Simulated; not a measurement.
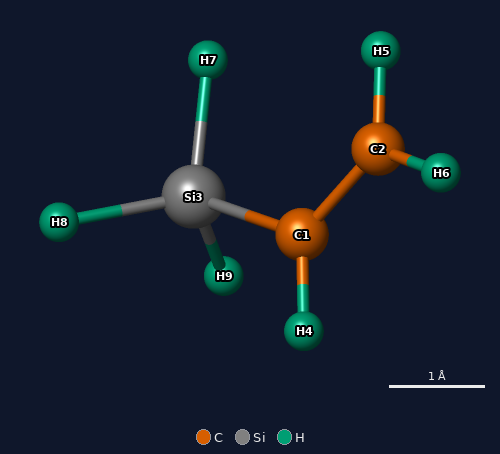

Figure 1. The structure as given in the input (ball-and-stick view, seen at a tilt; atoms are numbered from 1 in the order of the input). Bond lengths as drawn: C–C 1.33 Å, C–H 1.09 Å, C–Si 1.86 Å and H–Si 1.49 Å.

Single-point calculation of C₂H₆Si

System: C₂H₆Si.
Method: RKS B3LYP-d3bjatm/cc-pVDZ.

The geometry comes from this level: PBE0-D4/def2-TZVP. Figures and captions count atoms from 1; the log counts them from 0 in places.

**Output**
```
Functional definition: B3LYP
  name "B3LYP"
  cite "Stephens, Devlin, Chabalowski & Frisch, J. Phys. Chem. 98, 11623 (1994) doi:10.1021/j100096a001"
  cite "Becke, Phys. Rev. A 38, 3098 (1988) doi:10.1103/PhysRevA.38.3098"
  cite "Lee, Yang & Parr, Phys. Rev. B 37, 785 (1988) doi:10.1103/PhysRevB.37.785"
  cite "Vosko, Wilk & Nusair, Can. J. Phys. 58, 1200 (1980) doi:10.1139/p80-159"
  parameter a0 = 0.2
  parameter ax = 0.72
  parameter ac = 0.81
  exchange = (1 - a0 - ax)*slater_x + ax*b88_x + a0*exact_x
  correlation = (1 - ac)*vwn_rpa_c + ac*lyp_c
704 factors; integrals over basis functions are off by at most 1.2e-3 eV
mean field evaluation 1: about -10044.6705 eV, gradient 4.1e1 eV
mean field evaluation 2: about -10042.6507 eV, gradient 4.9e1 eV
mean field evaluation 4: about -10049.1790 eV, gradient 1.6e0 eV
mean field evaluation 8: about -10049.1841 eV, gradient 1.0e-2 eV
mean field -10049.18407046 eV, -369.3007030077 hartree, gradient 1.2e-5 eV, S^2 0.000000; 0 other end points of the search recorded, 0 dependent functions left out
the calculation of the forces begins
reference -10049.18430932 eV, -369.3007117858 hartree; 16, 16 occupied and 60, 60 virtual orbitals, 704 factors
Total energy: -10049.46530610 eV, -369.3110382270 hartree
Atom 0 at    -0.382322     0.126988     0.609024 Å, force    -0.198844     0.124664    -0.140097 eV/Å
Atom 1 at     0.532991    -0.461744     1.373691 Å, force     0.219059    -0.145497     0.215820 eV/Å
Atom 2 at    -0.219837     0.276341    -1.237098 Å, force    -0.001745     0.027632    -0.208546 eV/Å
Atom 3 at    -1.266731     0.539263     1.093002 Å, force    -0.268933     0.128423     0.124592 eV/Å
Atom 4 at     1.437341    -0.892892     0.953240 Å, force     0.271318    -0.129879    -0.122282 eV/Å
Atom 5 at     0.422704    -0.540679     2.451781 Å, force    -0.029465    -0.025529     0.323885 eV/Å
Atom 6 at     1.056721    -0.356065    -1.663005 Å, force     0.145680    -0.071798    -0.050392 eV/Å
Atom 7 at    -0.225186     1.704591    -1.655658 Å, force     0.000359     0.174176    -0.055051 eV/Å
Atom 8 at    -1.355681    -0.395791    -1.924988 Å, force    -0.137430    -0.082193    -0.087929 eV/Å
Dipole moment:     0.002744    -0.020536     0.148833 e Å
```

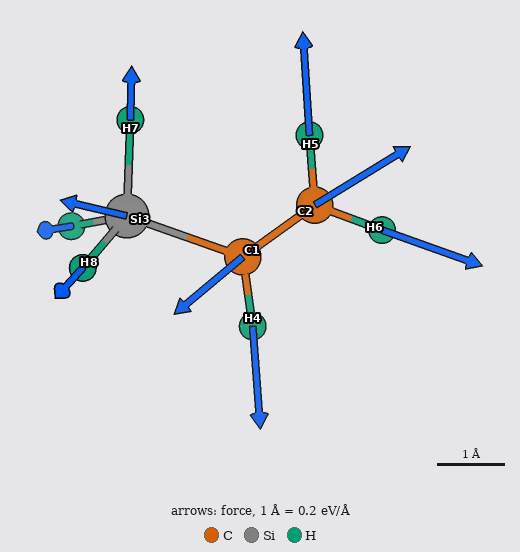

Figure 2. Forces on the atoms as blue arrows (ball-and-stick view, seen at a tilt; atoms are numbered from 1 in the order of the input). The largest act on C2 (0.34 eV/Å); H5, H6 (0.33 eV/Å); H4 (0.32 eV/Å); C1 (0.27 eV/Å), among others. The geometry is not a stationary point of this energy.

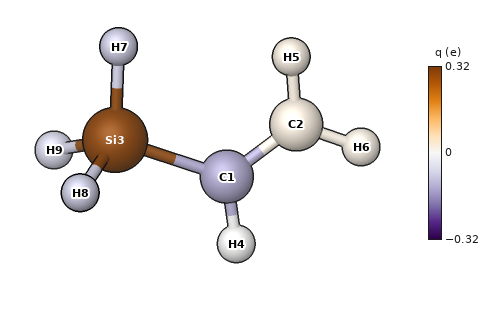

Figure 3. Mulliken charges, as the colour of each atom (ball-and-stick view, seen at a tilt; atoms are numbered from 1 in the order of the input). By element: C −0.14 to +0.02, Si +0.31 and H −0.08 to +0.02 e.

This output came from the following input.

**Input**
```yaml
crystal:
  periodic: [false, false, false]
  atoms:
    - {symbol: C, position_ang: [-0.382322, 0.126988, 0.609024]}
    - {symbol: C, position_ang: [0.532991, -0.461744, 1.373691]}
    - {symbol: Si, position_ang: [-0.219837, 0.276341, -1.237098]}
    - {symbol: H, position_ang: [-1.266731, 0.539263, 1.093002]}
    - {symbol: H, position_ang: [1.437341, -0.892892, 0.953240]}
    - {symbol: H, position_ang: [0.422704, -0.540679, 2.451781]}
    - {symbol: H, position_ang: [1.056721, -0.356065, -1.663005]}
    - {symbol: H, position_ang: [-0.225186, 1.704591, -1.655658]}
    - {symbol: H, position_ang: [-1.355681, -0.395791, -1.924988]}
basis:
  gaussian: {orbitals: cc-pVDZ}
hamiltonian: {xc: {name: B3LYP}, dispersion: d3bjatm}
scf: {lower_state_search: light}
output: {forces: true}
```

Command:
```bash
dft run in.yaml --threads 2 --pin off --events-out ev --progress --plain --max-ram 4352MiB
```

**Summary**

- outcome: converged
- total energy: −10049.4653 eV
- mean-field energy: −10049.1843 eV
- dispersion energy: −0.2810 eV
- SCF solution under orbital rotations: stable
- largest force (length of the vector): 0.340 eV/Å
- dipole moment: 0.72 D
- hardware: 2 threads of AMD EPYC, 149 GiB of memory available, shared host
- wall time: 0.6 s (CPU time 1.1 s)
- peak memory: 0.13 GiB
